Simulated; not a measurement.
**Single-point calculation of Ti₄C**

Ti₄C (slab, 5 atoms in the cell), computed with DFT, PBE, plane waves, PAW, PAW set soft_1, no spin polarisation.

The structure derives from an entry of the Crystallography Open Database. Figures and captions count atoms from 1; the log counts them from 0 in places.

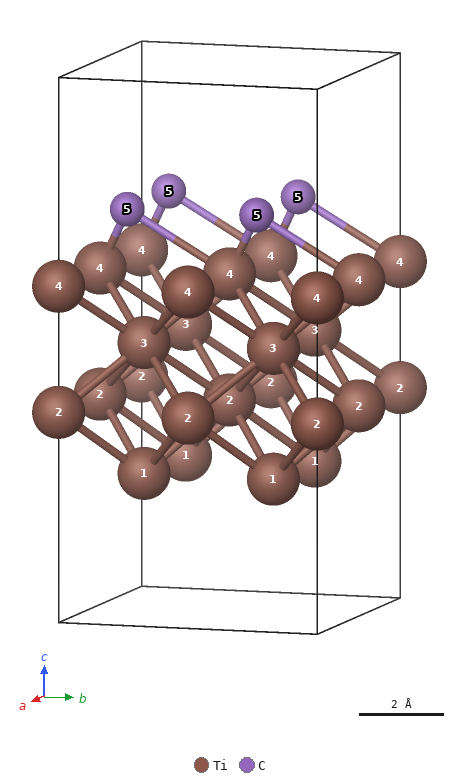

*The input geometry (ball-and-stick view of the 2 × 2 repeat of the cell, with the vacuum cut short, seen slightly off an axis; atoms are numbered from 1 in the order of the input).*

### Input
```yaml
crystal:
  lattice:
    - [3.2553359278, 0.0, 0.0]
    - [0.0, 3.2553359278, 0.0]
    - [0.0, 0.0, 20.1793674396]
  atoms:
    - { symbol: Ti, position: [0.5, 0.5, 0.198222269] }
    - { symbol: Ti, position: [0.0, 0.0, 0.2788822782] }
    - { symbol: Ti, position: [0.5, 0.5, 0.3551865237] }
    - { symbol: Ti, position: [0.0, 0.0, 0.4301109767] }
    - { symbol: C, position: [0.125, 0.25, 0.5051319323] }
kpoints:
  mp_grid: { grid: [8, 8, 1] }
hamiltonian:
  xc: pbe
  pseudopotentials: { kind: paw, paw: { folder: soft_1 } }
scf:
  occupations: { method: gaussian, width: 0.1 }
  mixing: { algorithm: anderson, beta: 0.5, ndim: 2 }
output:
  forces: true
  eigenvalues: true
efield:
  axis: 3
  dipole_correction: true
  ramp_width: 0.04
```

Run on 1 thread of Arm Neoverse V2, 24 GiB of memory available, shared host.

Launch command:
```bash
dft run input.yaml --threads 1 --pin off --max-ram 3072MiB --backend cpu --events-out ev --progress --plain --runs-dir out
```

### What the program printed
```
Engine: dft, aarch64-unknown-linux-gnu
Pseudopotentials: kind: paw
Pseudopotential: Ti, paw, valence charge 12, recommended cutoff 420 eV (normal), [file]
Pseudopotential: C, paw, valence charge 4, recommended cutoff 420 eV (normal), [file]
Functional definition: PBE
  parameter kappa = 0.804
  parameter beta = 0.06672455060314922
  exchange = pbe_x(kappa = kappa, mu = beta*pi^2/3)
  correlation = pbe_c(beta = beta)
Crystal: 5 atoms, lattice volume = 213.845 Å³
Basis set: ecut = 420 eV, 4227 PW (Γ), exchange–correlation on 48×48×270 points (8 copies of the dense FFT grid, shifted against one another)
Bands: 32, of which v1, the nominal top of the filled ones, is band 26 counted from 1 (25 counted from 0)
Symmetry: 1 space group operations
Space group: P1 (ITA 1), of the structure as read, at distance tolerance 6.0e-5 Å
k-points: 34 of 64 (time reversal used)
Non-local potential: Ti, projectors of the file, l = 0: 3, l = 1: 2, l = 2: 3, l = 3: 1
Non-local potential: C, projectors of the file, l = 0: 2, l = 1: 2, l = 2: 1
PAW form: soft (Blöchl's): semilocal exchange-correlation on the pseudo side does not see the compensation charge
PAW one-centre angular grid: Ti, 590 points (default); XC on 64 Gauss nodes
PAW one-centre angular grid: C, 110 points (default); XC on 64 Gauss nodes
Initial density: superposition of atomic densities (neutral atoms: chi_scale 0, normalization atom)
Initial wavefunctions: pseudopotential atomic-orbital guess
Functional: x = pbe(κ = 0.804, μ = 0.2195149727645171), c = pbe(β = 0.06672455060314922)
SCF iter   1: F=—  HF=-10247.979063 eV  |F-HF|=—  |Δ(HF+E_count)|=         —  Δρ=6.39e-2  dr2=7.10e1  ethr=3.10e-3  p=-0.000 e·Å  D=-3.64e-8 V/Å  ΔV_dip=0.00 eV  dr2_dipole=2.06e1  V_vac-E_F(+/−)=8.51/8.51 eV  ⟨swp⟩=8.7  Hψ=5523  notcnv=0
efield: sawtooth ramp at fractional position 0.8317 (placed from the atoms, in the widest stretch of the axis that holds none; the zero of the levels goes with the place), width 0.0400; the density the first Hamiltonian is built on has a dipole p = -0.000 e·Å; the dipole correction subtracts the counter field D = -3.64e-8 V/Å, which shifts the + side's vacuum level by +0.00 eV against the − side's; the planar-averaged density in the ramp window peaks in size at 1.8e-7 e/Å³
preconditioner: auto → LDOS  [metal: Δε(μ)=0.035 eV  Ē_g=3.516 eV  σ=0.100 eV  W_gap=0.19  n_scr=40 (ndim 2)  ℏωp=11.4 eV  f_vac=0.520  D(μ)=4.88/eV (n_scr^D=32)  β=0.5 kept]
SCF iter   2: F=—  HF=-10243.266668 eV  |F-HF|=—  |Δ(HF+E_count)|=    4.71e0  Δρ=2.24e-2  dr2=5.24e0  ethr=3.10e-3  p=-0.299 e·Å  D=-2.53e-1 V/Å  ΔV_dip=5.10 eV  dr2_dipole=2.13e0  V_vac-E_F(+/−)=7.81/2.71 eV  ⟨swp⟩=6.4  Hψ=3325  notcnv=0  defer=23  κ⁻¹=1.0e0(r=1)
SCF iter   3: F=—  HF=-10243.233990 eV  |F-HF|=—  |Δ(HF+E_count)|=   3.27e-2  Δρ=1.57e-2  dr2=3.58e0  ethr=3.10e-3  p=-0.202 e·Å  D=-1.71e-1 V/Å  ΔV_dip=3.45 eV  dr2_dipole=1.16e0  V_vac-E_F(+/−)=7.48/4.03 eV  ⟨swp⟩=4.4  Hψ=2007  notcnv=0  defer=18  κ⁻¹=1.0e0(r=1)
SCF iter   4: F=—  HF=-10243.128287 eV  |F-HF|=—  |Δ(HF+E_count)|=   1.06e-1  Δρ=8.26e-3  dr2=6.23e-1  ethr=3.10e-3  p=-0.217 e·Å  D=-1.84e-1 V/Å  ΔV_dip=3.71 eV  dr2_dipole=1.92e-1  V_vac-E_F(+/−)=7.31/3.59 eV  ⟨swp⟩=2.0  Hψ=1224  notcnv=0  defer=16  κ⁻¹=1.0e0(r=1)
SCF iter   5: F=—  HF=-10243.118115 eV  |F-HF|=—  |Δ(HF+E_count)|=   1.02e-2  Δρ=3.58e-3  dr2=6.27e-2  ethr=1.20e-3  p=-0.225 e·Å  D=-1.91e-1 V/Å  ΔV_dip=3.85 eV  dr2_dipole=1.02e-2  V_vac-E_F(+/−)=7.09/3.24 eV  ⟨swp⟩=3.1  Hψ=1586  notcnv=0  defer=18  κ⁻¹=1.0e0(r=1)
SCF iter   6: F=—  HF=-10243.118543 eV  |F-HF|=—  |Δ(HF+E_count)|=   4.28e-4  Δρ=2.45e-3  dr2=1.99e-2  ethr=1.20e-4  p=-0.219 e·Å  D=-1.85e-1 V/Å  ΔV_dip=3.74 eV  dr2_dipole=1.72e-3  V_vac-E_F(+/−)=7.04/3.30 eV  ⟨swp⟩=1.8  Hψ=1273  notcnv=0  defer=17  κ⁻¹=1.0e0(r=1)
SCF iter   7: F=—  HF=-10243.119597 eV  |F-HF|=—  |Δ(HF+E_count)|=   1.05e-3  Δρ=1.68e-3  dr2=1.06e-2  ethr=3.83e-5  p=-0.216 e·Å  D=-1.83e-1 V/Å  ΔV_dip=3.69 eV  dr2_dipole=1.20e-3  V_vac-E_F(+/−)=6.98/3.29 eV  ⟨swp⟩=1.5  Hψ=1112  notcnv=0  defer=17  κ⁻¹=1.0e0(r=1)
SCF iter   8: F=—  HF=-10243.120741 eV  |F-HF|=—  |Δ(HF+E_count)|=   1.14e-3  Δρ=3.74e-4  dr2=2.62e-4  ethr=2.04e-5  p=-0.211 e·Å  D=-1.78e-1 V/Å  ΔV_dip=3.60 eV  dr2_dipole=1.01e-5  V_vac-E_F(+/−)=6.86/3.26 eV  ⟨swp⟩=2.0  Hψ=1432  notcnv=0  defer=17  κ⁻¹=1.0e0(r=1)
SCF iter   9: F=—  HF=-10243.120795 eV  |F-HF|=—  |Δ(HF+E_count)|=   5.45e-5  Δρ=2.02e-4  dr2=8.49e-5  ethr=5.05e-7  p=-0.211 e·Å  D=-1.79e-1 V/Å  ΔV_dip=3.60 eV  dr2_dipole=2.28e-7  V_vac-E_F(+/−)=6.86/3.26 eV  ⟨swp⟩=2.1  Hψ=1501  notcnv=0  defer=17  κ⁻¹=1.0e0(r=1)
SCF iter  10: F=—  HF=-10243.120928 eV  |F-HF|=—  |Δ(HF+E_count)|=   1.33e-4  Δρ=7.47e-5  dr2=2.01e-5  ethr=1.63e-7  p=-0.211 e·Å  D=-1.78e-1 V/Å  ΔV_dip=3.60 eV  dr2_dipole=3.87e-6  V_vac-E_F(+/−)=6.86/3.26 eV  ⟨swp⟩=1.6  Hψ=1152  notcnv=0  defer=17  κ⁻¹=1.0e0(r=1)
SCF iter  11: F=—  HF=-10243.120936 eV  |F-HF|=—  |Δ(HF+E_count)|=   8.40e-6  Δρ=2.85e-5  dr2=4.78e-6  ethr=3.87e-8  p=-0.211 e·Å  D=-1.78e-1 V/Å  ΔV_dip=3.60 eV  dr2_dipole=1.81e-6  V_vac-E_F(+/−)=6.87/3.27 eV  ⟨swp⟩=2.0  Hψ=1374  notcnv=0  defer=17  κ⁻¹=1.0e0(r=1)
SCF iter  12: F=—  HF=-10243.120938 eV  |F-HF|=—  |Δ(HF+E_count)|=   2.05e-6  Δρ=1.14e-5  dr2=4.69e-7  ethr=9.19e-9  p=-0.211 e·Å  D=-1.78e-1 V/Å  ΔV_dip=3.60 eV  dr2_dipole=1.98e-7  V_vac-E_F(+/−)=6.87/3.27 eV  ⟨swp⟩=1.8  Hψ=1349  notcnv=0  defer=17  κ⁻¹=1.0e0(r=1)
SCF iter  13: F=—  HF=-10243.120939 eV  |F-HF|=—  |Δ(HF+E_count)|=   1.57e-7  Δρ=8.31e-6  dr2=1.74e-7  ethr=1.92e-10  p=-0.211 e·Å  D=-1.78e-1 V/Å  ΔV_dip=3.60 eV  dr2_dipole=2.60e-9  V_vac-E_F(+/−)=6.87/3.27 eV  ⟨swp⟩=16.1  Hψ=5714  notcnv=0  κ⁻¹=1.0e0(r=1)
SCF iter  14: F=-10243.120939 eV  HF=-10243.120939 eV  |F-HF|=3.50e-8  |Δ(HF+E_count)|=   1.30e-7  Δρ=4.97e-6  dr2=8.31e-8  ethr=1.92e-10  p=-0.211 e·Å  D=-1.78e-1 V/Å  ΔV_dip=3.60 eV  dr2_dipole=5.67e-10  V_vac-E_F(+/−)=6.87/3.27 eV  ⟨swp⟩=4.0  Hψ=2979  notcnv=0
SCF 1 converged in 14 iterations: F = -10243.120939 eV  dr2 = 8.31e-8
  greatest PAW one-centre occupation: 0.999 electrons in one spin orbital (limit 2), on the Ti atom at site 0 (counted from 0), in its partial waves of l = 0
```

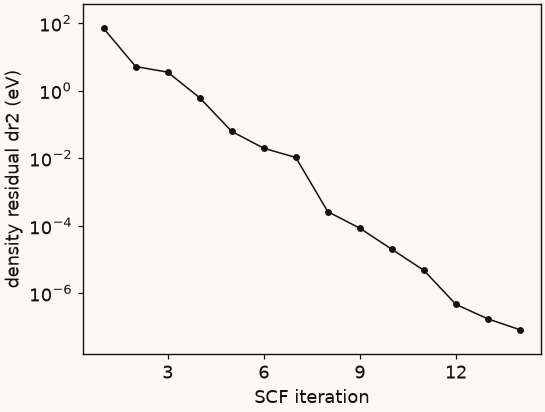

*Convergence of the self-consistent field: density residual dr2 against the SCF iteration.*

The residual falls at every step.

```
SCF converged after 14 iterations
Stability not checked: this state was not tested for a lower state beside it, because the mixer in use, unlike msr1, does not test its closes by its own steps (another_mixer; see scf.mixing.algorithm and scf.lower_state_search)
Free energy (F): -10243.120939 eV
Harris-Foulkes:  -10243.120939 eV  (|F-HF|=3.50e-8)
Internal energy: -10243.073181 eV  (E = F + TS)
E sigma→0 (E₀):  -10243.097060 eV
Entropy (-TS):   -0.047758 eV (-9.552 meV/atom)
Fermi energy:    1.281055 eV
Dipole field:    D = -0.178288 V/Å  (p = -0.210698 e·Å, saw-weighted, corrected)
Work function:   Φ+ = 6.8661 eV   Φ− = 3.2683 eV
Levels:          The Fermi level and band energies are counted from a zero that moves with the ramp; work functions are not
--- Per-component energies (eV) ---
  E_band       = -1207.007648
  E_kinetic    = 1201.612657
  E_local      = -37370.692513  (includes V_loc(G=0)·N_el)
  E_nonlocal   = 271.556788
  E_hartree    = 18016.023246
  E_xc         = -506.131149
  E_vxc        = -632.217233  (∫ρ·V_xc dr)
  E_paw        = -4269.614815  (= ΣΔE_a)
  E_vpaw       = -705.322635  (= ΣTr[D̂ρ^β])
  E_aug_tail   = -0.000294  (compensation charges beyond the density's cutoff)
  E_efield     = 0.018782  (sawtooth field / dipole correction)
  E_vefield    = -3.984191  (∫n·V_field dr)
  E_ewald      = 12414.154116
  E_smearing   = -0.047758  (= −TS)
  E_closure    = 0.000000  (closes the sum)
  Σ components = -10243.120939   (vs F -10243.120939, Δ=0.00e0)
--- Forces (eV/Å), atoms counted from 1 ---
  atom   1  Ti    -0.06441094    -0.07550206     0.54195916
  atom   2  Ti     0.09739011     0.09707146    -0.39226088
  atom   3  Ti     0.00647838     0.20047686    -0.70294016
  atom   4  Ti    -1.18583836    -2.32291920     0.54955393
  atom   5  C      1.14640604     2.10090620     0.00388175
  max |Σ_I F_I| component: 1.94e-4 eV/Å
--- Band table (eV; the first three rows and the last of 34) ---
  k-point 0: bands = ["-55.7646", "-55.0754", "-54.9210", "-54.5565", "-32.1254", "-31.9442", "-31.9263", "-31.4940", "-31.3669", "-31.3653", "-31.2301", "-31.0886", "-31.0789", "-30.8898", "-30.8546", "-30.7328", "-7.3053", "-3.7960", "-2.0080", "-0.7115", "-0.6400", "-0.5645", "0.3482", "0.9417", "1.4967", "1.5840", "2.2011", "2.2185", "2.2700", "2.3966", "2.5809", "2.6734"]
  k-point 1: bands = ["-55.7625", "-55.0681", "-54.9241", "-54.5568", "-32.1268", "-31.9618", "-31.9253", "-31.5016", "-31.4093", "-31.3505", "-31.2039", "-31.0946", "-31.0884", "-30.8926", "-30.8662", "-30.7356", "-7.2117", "-3.5561", "-1.8327", "-0.6132", "-0.5428", "-0.4449", "0.3646", "0.8953", "1.4117", "1.5556", "1.9125", "2.1050", "2.2373", "2.2910", "2.5828", "2.8236"]
  k-point 2: bands = ["-55.7576", "-55.0484", "-54.9336", "-54.5575", "-32.1310", "-32.0090", "-31.9164", "-31.5264", "-31.4784", "-31.3085", "-31.1780", "-31.1127", "-31.1026", "-30.9103", "-30.8893", "-30.7367", "-6.9762", "-2.8871", "-1.4242", "-0.5177", "-0.3671", "-0.1956", "0.4338", "0.9531", "1.2260", "1.4436", "1.6117", "1.7741", "2.1252", "2.3844", "2.5771", "2.6906"]
  k-point 33: bands = ["-55.7408", "-54.9963", "-54.9495", "-54.5477", "-32.0901", "-32.0693", "-32.0516", "-31.5629", "-31.5479", "-31.3832", "-31.2719", "-31.1795", "-31.1603", "-30.9199", "-30.8900", "-30.7665", "-6.0700", "-0.8688", "-0.6330", "-0.1497", "0.0776", "0.5074", "0.6226", "0.6894", "0.8605", "0.9014", "1.1191", "1.4428", "1.8726", "2.3551", "3.2423", "3.3653"]
```

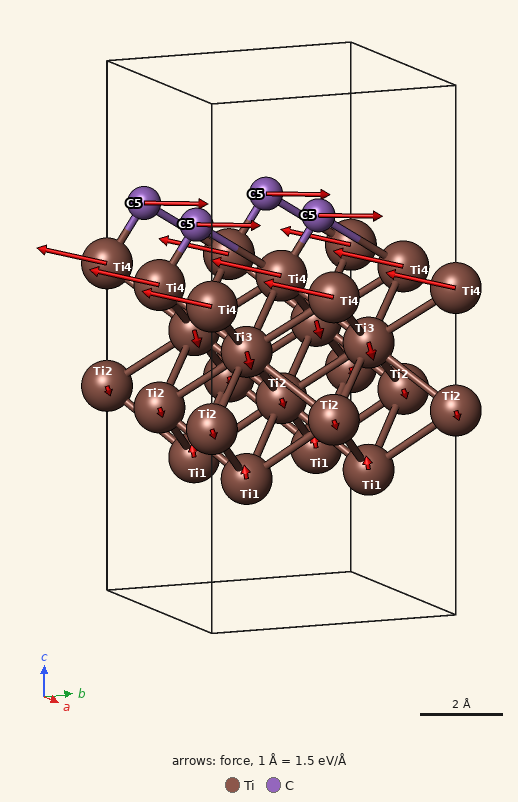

*Forces on the atoms as red arrows (ball-and-stick view of the 2 × 2 repeat of the cell, with the vacuum cut short, seen slightly off an axis; atoms are numbered from 1 in the order of the input).*

The largest act on Ti4 (2.67 eV/Å); C5 (2.39 eV/Å). The geometry is not a stationary point of this energy.

### Summary

| quantity | value |
| --- | --- |
| outcome | converged |
| electrons treated | 52 |
| free energy | −10243.1209 eV |
| Fermi energy | 1.281 eV |
| gap on the k-point mesh | none (metallic) |
| largest force (length of the vector) | 2.665 eV/Å |
| wall time | 23 s |
| peak memory | 0.45 GiB |

### Remarks

Settings chosen away from the usual ones: scf.mixing.algorithm set to anderson; scf.mixing.beta set to 0.5; scf.mixing.ndim set to 2; basis.ecutwfc removed.
